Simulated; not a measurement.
**AlHS (singlet): PBE, r2SCAN, PBE0, B3LYP over a scan of the scale of all distances, 6-31G**

How well do these functionals follow the top wave-function level for AlHS (singlet) over a scan of the scale of all distances?

Program: an electronic-structure code, Gaussian basis. Level of theory: 6-31G, all electrons in the functionals. These are calculated values, not measurements.

To be run: PBE, r2SCAN, PBE0, B3LYP, at 0.888; 1.000; 1.123; 1.302; 1.486; 1.731; 2.014; 2.441.

19 further runs of the same task are left out: 16 that didn't finish, 3 set aside as unsound or not needed. Runs told in other sessions of the task aren't counted.

**1. What is computed**

The geometry derives from a PBE0/def2-TZVP stationary point (not a proven minimum). All distances are scaled together.

3 atoms, charge 0, spin multiplicity 1.

Atoms are counted from 1 here; the program's logs count them from 0.

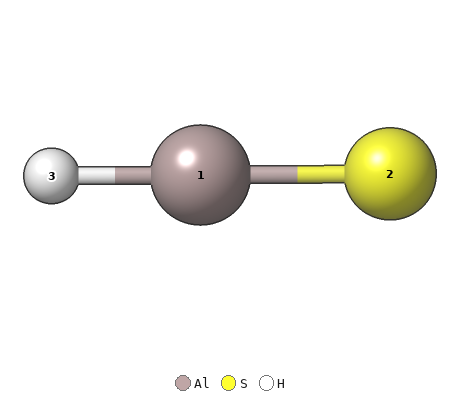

The geometry (aluminium light grey, sulfur yellow, hydrogen white); atoms are numbered from 1 in the order of the file.

No dispersion term is added. B3LYP takes the VWN-RPA correlation.

The geometry shown and the zero of energy belong to the point 1.000. The yardstick, FCI, and other wave-function levels (R restricted, U unrestricted, valence and pair active spaces) come from earlier runs.

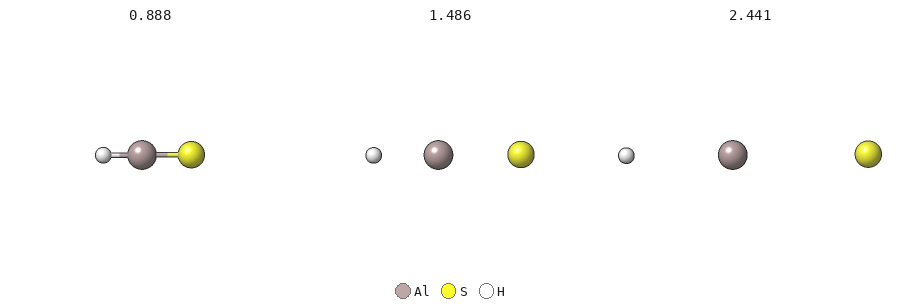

Three points of the scan; sticks are drawn by distance.

**2. PBE, 0.888**

Contents of in.yaml:

```yaml
crystal:
  periodic: [false, false, false]
  atoms:
    - {symbol: Al, position_ang: [0.000000, 0.000000, 0.127073]}
    - {symbol: S, position_ang: [0.000000, 0.000000, -1.647862]}
    - {symbol: H, position_ang: [0.000000, 0.000000, 1.520789]}
basis:
  gaussian: {orbitals: 6-31G}
hamiltonian: {xc: {name: PBE}}
output: {orbitals: {seedname: orbitals}}
```

The run is started by

```sh
dft run in.yaml --threads 1 --pin off --events-out ev --progress --plain --max-ram 2393MiB
```

What it wrote (excerpt; [...] marks lines left out):

```text
Functional definition: PBE
  name "PBE"
  cite "Perdew, Burke & Ernzerhof, Phys. Rev. Lett. 77, 3865 (1996) doi:10.1103/PhysRevLett.77.3865"
  parent pbe
[...]
313 factors; integrals over basis functions are off by at most 1.0e-4 eV
[...]
mean field -17436.80125584 eV, -640.7906270639 hartree, gradient 1.9e-5 eV, S^2 0.000000; 0 other end points of the search recorded, 0 dependent functions left out
reference -17436.80129021 eV, -640.7906283268 hartree; 15, 15 occupied and 13, 13 virtual orbitals, 313 factors
Total energy: -17436.80129021 eV, -640.7906283268 hartree
```

Wall time 0.42 s (1 thread of Intel Xeon at 2.60GHz, shared host).

**3. PBE, 1.000**

Contents of in.yaml:

```yaml
crystal:
  periodic: [false, false, false]
  atoms:
    - {symbol: Al, position_ang: [0.000000, 0.000000, 0.143100]}
    - {symbol: S, position_ang: [0.000000, 0.000000, -1.855700]}
    - {symbol: H, position_ang: [0.000000, 0.000000, 1.712600]}
basis:
  gaussian: {orbitals: 6-31G}
hamiltonian: {xc: {name: PBE}}
output: {orbitals: {seedname: orbitals}}
```

Launched as before.

What it wrote (excerpt; [...] marks lines left out):

```text
Functional definition: PBE
  name "PBE"
  cite "Perdew, Burke & Ernzerhof, Phys. Rev. Lett. 77, 3865 (1996) doi:10.1103/PhysRevLett.77.3865"
  parent pbe
[...]
311 factors; integrals over basis functions are off by at most 1.3e-4 eV
[...]
mean field -17438.62094830 eV, -640.8574995281 hartree, gradient 6.5e-5 eV, S^2 0.000000; 0 other end points of the search recorded, 0 dependent functions left out
reference -17438.62098216 eV, -640.8575007727 hartree; 15, 15 occupied and 13, 13 virtual orbitals, 311 factors
Total energy: -17438.62098216 eV, -640.8575007727 hartree
```

It took 0.42 s on 1 thread of Intel Xeon at 2.60GHz, shared host.

**4. PBE, 1.123**

Contents of in.yaml:

```yaml
crystal:
  periodic: [false, false, false]
  atoms:
    - {symbol: Al, position_ang: [0.000000, 0.000000, 0.160701]}
    - {symbol: S, position_ang: [0.000000, 0.000000, -2.083951]}
    - {symbol: H, position_ang: [0.000000, 0.000000, 1.923250]}
basis:
  gaussian: {orbitals: 6-31G}
hamiltonian: {xc: {name: PBE}}
output: {orbitals: {seedname: orbitals}}
```

Launched as before.

What it wrote (excerpt; [...] marks lines left out):

```text
Functional definition: PBE
  name "PBE"
  cite "Perdew, Burke & Ernzerhof, Phys. Rev. Lett. 77, 3865 (1996) doi:10.1103/PhysRevLett.77.3865"
  parent pbe
[...]
310 factors; integrals over basis functions are off by at most 1.3e-4 eV
[...]
mean field -17438.37575314 eV, -640.8484887724 hartree, gradient 3.5e-6 eV, S^2 0.000000; 0 other end points of the search recorded, 0 dependent functions left out
reference -17438.37578621 eV, -640.8484899876 hartree; 15, 15 occupied and 13, 13 virtual orbitals, 310 factors
Total energy: -17438.37578621 eV, -640.8484899876 hartree
```

Wall time 0.42 s (1 thread of Intel Xeon at 2.60GHz, shared host).

From 1.000: +5.7 kcal/mol.

**5. PBE, 1.302**

Contents of in.yaml:

```yaml
crystal:
  periodic: [false, false, false]
  atoms:
    - {symbol: Al, position_ang: [0.000000, 0.000000, 0.186316]}
    - {symbol: S, position_ang: [0.000000, 0.000000, -2.416121]}
    - {symbol: H, position_ang: [0.000000, 0.000000, 2.229805]}
basis:
  gaussian: {orbitals: 6-31G}
magnetization: {spin_polarized: true, initial_magnetization: 0}
hamiltonian: {xc: {name: PBE}}
output: {orbitals: {seedname: orbitals}}
```

Launched as before.

What it wrote (excerpt; [...] marks lines left out):

```text
Functional definition: PBE
  name "PBE"
  cite "Perdew, Burke & Ernzerhof, Phys. Rev. Lett. 77, 3865 (1996) doi:10.1103/PhysRevLett.77.3865"
  parent pbe
[...]
310 factors; integrals over basis functions are off by at most 1.1e-4 eV
[...]
mean field -17436.65927808 eV, -640.7854094774 hartree, gradient 6.9e-6 eV, S^2 0.000000; 11 other end points of the search recorded, 0 dependent functions left out
reference -17436.65931179 eV, -640.7854107161 hartree; 15, 15 occupied and 13, 13 virtual orbitals, 310 factors
Total energy: -17436.65931179 eV, -640.7854107161 hartree
```

Run time: 2.8 s. Hardware: 1 thread of Intel Xeon at 2.60GHz, shared host.

From the report: ⟨S²⟩ of the determinant 0.000 (pure singlet: 0.00).

From 1.000: +45.2 kcal/mol.

**6. PBE, 1.486**

Contents of in.yaml:

```yaml
crystal:
  periodic: [false, false, false]
  atoms:
    - {symbol: Al, position_ang: [0.000000, 0.000000, 0.212647]}
    - {symbol: S, position_ang: [0.000000, 0.000000, -2.757570]}
    - {symbol: H, position_ang: [0.000000, 0.000000, 2.544924]}
basis:
  gaussian: {orbitals: 6-31G}
magnetization: {spin_polarized: true, initial_magnetization: 0}
hamiltonian: {xc: {name: PBE}}
output: {orbitals: {seedname: orbitals}}
```

Launched as before.

What it wrote (excerpt; [...] marks lines left out):

```text
Functional definition: PBE
  name "PBE"
  cite "Perdew, Burke & Ernzerhof, Phys. Rev. Lett. 77, 3865 (1996) doi:10.1103/PhysRevLett.77.3865"
  parent pbe
[...]
310 factors; integrals over basis functions are off by at most 1.2e-4 eV
[...]
mean field -17434.96625752 eV, -640.7231921192 hartree, gradient 1.1e-6 eV, S^2 0.616911; 13 other end points of the search recorded, 0 dependent functions left out
reference -17434.96629259 eV, -640.7231934079 hartree; 15, 15 occupied and 13, 13 virtual orbitals, 310 factors
Total energy: -17434.96629259 eV, -640.7231934079 hartree
```

It took 6.5 s on 1 thread of Intel Xeon at 2.60GHz, shared host.

From the report: ⟨S²⟩ of the determinant 0.617 (pure singlet: 0.00). The determinant of PBE (⟨S²⟩ 0.62) is far from a pure spin state, so its energy mixes those of several spin states; that is harmless only where they are near-degenerate.

From 1.000: +84.3 kcal/mol.

**7. PBE, 1.731**

Contents of in.yaml:

```yaml
crystal:
  periodic: [false, false, false]
  atoms:
    - {symbol: Al, position_ang: [0.000000, 0.000000, 0.247706]}
    - {symbol: S, position_ang: [0.000000, 0.000000, -3.212217]}
    - {symbol: H, position_ang: [0.000000, 0.000000, 2.964511]}
basis:
  gaussian: {orbitals: 6-31G}
magnetization: {spin_polarized: true, initial_magnetization: 0}
hamiltonian: {xc: {name: PBE}}
output: {orbitals: {seedname: orbitals}}
```

Same command.

What it wrote (excerpt; [...] marks lines left out):

```text
Functional definition: PBE
  name "PBE"
  cite "Perdew, Burke & Ernzerhof, Phys. Rev. Lett. 77, 3865 (1996) doi:10.1103/PhysRevLett.77.3865"
  parent pbe
[...]
310 factors; integrals over basis functions are off by at most 2.0e-4 eV
[...]
mean field -17433.92163797 eV, -640.6848030590 hartree, gradient 3.8e-6 eV, S^2 1.024226; 19 other end points of the search recorded, 0 dependent functions left out
reference -17433.92167372 eV, -640.6848043726 hartree; 15, 15 occupied and 13, 13 virtual orbitals, 310 factors
Total energy: -17433.92167372 eV, -640.6848043726 hartree
```

Run time: 6 s. Hardware: 1 thread of Intel Xeon at 2.60GHz, shared host.

From the report: ⟨S²⟩ of the determinant 1.024 (pure singlet: 0.00). The determinant of PBE (⟨S²⟩ 1.02) is far from a pure spin state, so its energy mixes those of several spin states; that is harmless only where they are near-degenerate.

From 1.000: +108.4 kcal/mol.

**8. PBE, 2.014**

Contents of in.yaml:

```yaml
crystal:
  periodic: [false, false, false]
  atoms:
    - {symbol: Al, position_ang: [0.000000, 0.000000, 0.288203]}
    - {symbol: S, position_ang: [0.000000, 0.000000, -3.737380]}
    - {symbol: H, position_ang: [0.000000, 0.000000, 3.449176]}
basis:
  gaussian: {orbitals: 6-31G}
magnetization: {spin_polarized: true, initial_magnetization: 0}
hamiltonian: {xc: {name: PBE}}
output: {orbitals: {seedname: orbitals}}
```

The command is unchanged.

What it wrote (excerpt; [...] marks lines left out):

```text
Functional definition: PBE
  name "PBE"
  cite "Perdew, Burke & Ernzerhof, Phys. Rev. Lett. 77, 3865 (1996) doi:10.1103/PhysRevLett.77.3865"
  parent pbe
[...]
310 factors; integrals over basis functions are off by at most 3.0e-4 eV
[...]
mean field -17433.08612299 eV, -640.6540984498 hartree, gradient 3.8e-6 eV, S^2 1.076253; 16 other end points of the search recorded, 0 dependent functions left out
reference -17433.08616086 eV, -640.6540998414 hartree; 15, 15 occupied and 13, 13 virtual orbitals, 310 factors
Total energy: -17433.08616086 eV, -640.6540998414 hartree
```

It took 8.5 s on 1 thread of Intel Xeon at 2.60GHz, shared host.

From the report: ⟨S²⟩ of the determinant 1.076 (pure singlet: 0.00). The determinant of PBE (⟨S²⟩ 1.08) is far from a pure spin state, so its energy mixes those of several spin states; that is harmless only where they are near-degenerate.

From 1.000: +127.6 kcal/mol.

**9. PBE, 2.441**

Contents of in.yaml:

```yaml
crystal:
  periodic: [false, false, false]
  atoms:
    - {symbol: Al, position_ang: [0.000000, 0.000000, 0.349307]}
    - {symbol: S, position_ang: [0.000000, 0.000000, -4.529764]}
    - {symbol: H, position_ang: [0.000000, 0.000000, 4.180457]}
basis:
  gaussian: {orbitals: 6-31G}
magnetization: {spin_polarized: true, initial_magnetization: 0}
hamiltonian: {xc: {name: PBE}}
output: {orbitals: {seedname: orbitals}}
```

Launched as before.

What it wrote (excerpt; [...] marks lines left out):

```text
Functional definition: PBE
  name "PBE"
  cite "Perdew, Burke & Ernzerhof, Phys. Rev. Lett. 77, 3865 (1996) doi:10.1103/PhysRevLett.77.3865"
  parent pbe
[...]
311 factors; integrals over basis functions are off by at most 3.1e-4 eV
[...]
mean field -17432.54533216 eV, -640.6342247534 hartree, gradient 6.8e-6 eV, S^2 1.522080; 19 other end points of the search recorded, 0 dependent functions left out
reference -17432.54537617 eV, -640.6342263708 hartree; 15, 15 occupied and 13, 13 virtual orbitals, 311 factors
Total energy: -17432.54537617 eV, -640.6342263708 hartree
```

It took 10 s on 1 thread of Intel Xeon at 2.60GHz, shared host.

From the report: ⟨S²⟩ of the determinant 1.522 (pure singlet: 0.00). The determinant of PBE (⟨S²⟩ 1.52) is far from a pure spin state, so its energy mixes those of several spin states; that is harmless only where they are near-degenerate.

From 1.000: +140.1 kcal/mol.

**10. r2SCAN, 0.888**

Contents of in.yaml:

```yaml
crystal:
  periodic: [false, false, false]
  atoms:
    - {symbol: Al, position_ang: [0.000000, 0.000000, 0.127073]}
    - {symbol: S, position_ang: [0.000000, 0.000000, -1.647862]}
    - {symbol: H, position_ang: [0.000000, 0.000000, 1.520789]}
basis:
  gaussian: {orbitals: 6-31G}
hamiltonian: {xc: {name: r2SCAN}}
```

Same command.

What it wrote (excerpt; [...] marks lines left out):

```text
Functional definition: r2SCAN
  name "r2SCAN"
  cite "Furness, Kaplan, Ning, Perdew & Sun, J. Phys. Chem. Lett. 11, 8208 (2020) doi:10.1021/acs.jpclett.0c02405"
  cite "Furness, Kaplan, Ning, Perdew & Sun, J. Phys. Chem. Lett. 11, 9248 (2020) doi:10.1021/acs.jpclett.0c03077"
  parent r2scan
[...]
313 factors; integrals over basis functions are off by at most 1.0e-4 eV
[...]
mean field -17443.77800822 eV, -641.0470179845 hartree, gradient 7.4e-5 eV, S^2 0.000000; 0 other end points of the search recorded, 0 dependent functions left out
reference -17443.77801893 eV, -641.0470183781 hartree; 15, 15 occupied and 13, 13 virtual orbitals, 313 factors
Total energy: -17443.77801893 eV, -641.0470183781 hartree
```

Wall time 0.81 s (1 thread of Intel Xeon at 2.60GHz, shared host).

**11. r2SCAN, 1.000**

Contents of in.yaml:

```yaml
crystal:
  periodic: [false, false, false]
  atoms:
    - {symbol: Al, position_ang: [0.000000, 0.000000, 0.143100]}
    - {symbol: S, position_ang: [0.000000, 0.000000, -1.855700]}
    - {symbol: H, position_ang: [0.000000, 0.000000, 1.712600]}
basis:
  gaussian: {orbitals: 6-31G}
hamiltonian: {xc: {name: r2SCAN}}
output: {forces: true}
```

The command is unchanged.

What it wrote (excerpt; [...] marks lines left out):

```text
Functional definition: r2SCAN
  name "r2SCAN"
  cite "Furness, Kaplan, Ning, Perdew & Sun, J. Phys. Chem. Lett. 11, 8208 (2020) doi:10.1021/acs.jpclett.0c02405"
  cite "Furness, Kaplan, Ning, Perdew & Sun, J. Phys. Chem. Lett. 11, 9248 (2020) doi:10.1021/acs.jpclett.0c03077"
  parent r2scan
[...]
311 factors; integrals over basis functions are off by at most 1.3e-4 eV
[...]
reference -17445.52252266 eV, -641.1111277078 hartree; 15, 15 occupied and 13, 13 virtual orbitals, 311 factors
Total energy: -17445.52252266 eV, -641.1111277078 hartree
Atom 0 at     0.000000     0.000000     0.143100 Å, force    -0.000000    -0.000000     1.729858 eV/Å
Atom 1 at     0.000000     0.000000    -1.855700 Å, force     0.000000     0.000000    -1.908132 eV/Å
Atom 2 at     0.000000     0.000000     1.712600 Å, force     0.000000     0.000000     0.178274 eV/Å
Dipole moment:    -0.000000     0.000000     0.818688 e Å
```

Wall time 1 s (1 thread of Intel Xeon at 2.60GHz, shared host).

**12. r2SCAN, 1.123**

Contents of in.yaml:

```yaml
crystal:
  periodic: [false, false, false]
  atoms:
    - {symbol: Al, position_ang: [0.000000, 0.000000, 0.160701]}
    - {symbol: S, position_ang: [0.000000, 0.000000, -2.083951]}
    - {symbol: H, position_ang: [0.000000, 0.000000, 1.923250]}
basis:
  gaussian: {orbitals: 6-31G}
hamiltonian: {xc: {name: r2SCAN}}
```

Launched as before.

What it wrote (excerpt; [...] marks lines left out):

```text
Functional definition: r2SCAN
  name "r2SCAN"
  cite "Furness, Kaplan, Ning, Perdew & Sun, J. Phys. Chem. Lett. 11, 8208 (2020) doi:10.1021/acs.jpclett.0c02405"
  cite "Furness, Kaplan, Ning, Perdew & Sun, J. Phys. Chem. Lett. 11, 9248 (2020) doi:10.1021/acs.jpclett.0c03077"
  parent r2scan
[...]
310 factors; integrals over basis functions are off by at most 1.3e-4 eV
[...]
mean field -17445.17641145 eV, -641.0984083555 hartree, gradient 1.2e-5 eV, S^2 0.000000; 0 other end points of the search recorded, 0 dependent functions left out
reference -17445.17642154 eV, -641.0984087263 hartree; 15, 15 occupied and 13, 13 virtual orbitals, 310 factors
Total energy: -17445.17642154 eV, -641.0984087263 hartree
```

It took 0.87 s on 1 thread of Intel Xeon at 2.60GHz, shared host.

From 1.000: +8.0 kcal/mol.

**13. r2SCAN, 1.302**

Contents of in.yaml:

```yaml
crystal:
  periodic: [false, false, false]
  atoms:
    - {symbol: Al, position_ang: [0.000000, 0.000000, 0.186316]}
    - {symbol: S, position_ang: [0.000000, 0.000000, -2.416121]}
    - {symbol: H, position_ang: [0.000000, 0.000000, 2.229805]}
basis:
  gaussian: {orbitals: 6-31G}
magnetization: {spin_polarized: true, initial_magnetization: 0}
hamiltonian: {xc: {name: r2SCAN}}
```

Launched as before.

What it wrote (excerpt; [...] marks lines left out):

```text
Functional definition: r2SCAN
  name "r2SCAN"
  cite "Furness, Kaplan, Ning, Perdew & Sun, J. Phys. Chem. Lett. 11, 8208 (2020) doi:10.1021/acs.jpclett.0c02405"
  cite "Furness, Kaplan, Ning, Perdew & Sun, J. Phys. Chem. Lett. 11, 9248 (2020) doi:10.1021/acs.jpclett.0c03077"
  parent r2scan
[...]
310 factors; integrals over basis functions are off by at most 1.1e-4 eV
[...]
mean field -17443.31788098 eV, -641.0301086205 hartree, gradient 4.3e-6 eV, S^2 0.000000; 12 other end points of the search recorded, 0 dependent functions left out
reference -17443.31789447 eV, -641.0301091161 hartree; 15, 15 occupied and 13, 13 virtual orbitals, 310 factors
Total energy: -17443.31789447 eV, -641.0301091161 hartree
```

It took 6.5 s on 1 thread of Intel Xeon at 2.60GHz, shared host.

From the report: ⟨S²⟩ of the determinant 0.000 (pure singlet: 0.00).

From 1.000: +50.8 kcal/mol.

[end of part 1 of 3]
